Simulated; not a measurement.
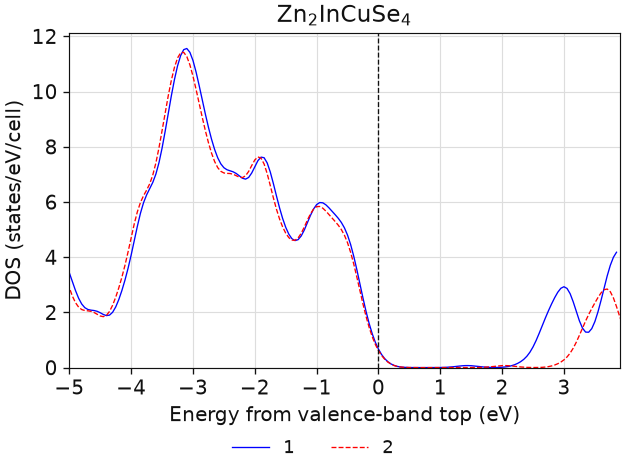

Total densities of states of Zn$_{2}$InCuSe$_{4}$, space group I-42m, 8 atoms in the cell, by two methods on the same cell. The curves are built from the levels of the k mesh with Gaussians 0.4 eV wide, which also blur the band edges. Each is counted from its own valence-band top.

Which curve is which? The methods: PBE0, HSE06.

Answer. 1 is HSE06; 2 is PBE0. HSE06 gives a gap of 1.43 eV and PBE0 gives a gap of 2.04 eV.

Settings. HSE06: DFT, HSE06, plane waves, PAW, no spin polarisation, 4×4×4 k mesh, 420 eV cutoff. PBE0: DFT, PBE0, plane waves, PAW, no spin polarisation, 4×4×4 k mesh, 420 eV cutoff.

Two timed runs behind this (inputs of 8 atoms) took 6.1 min of wall time each, on 4 threads of Arm Neoverse V1. The hosts were shared with other jobs. The program was a development build.
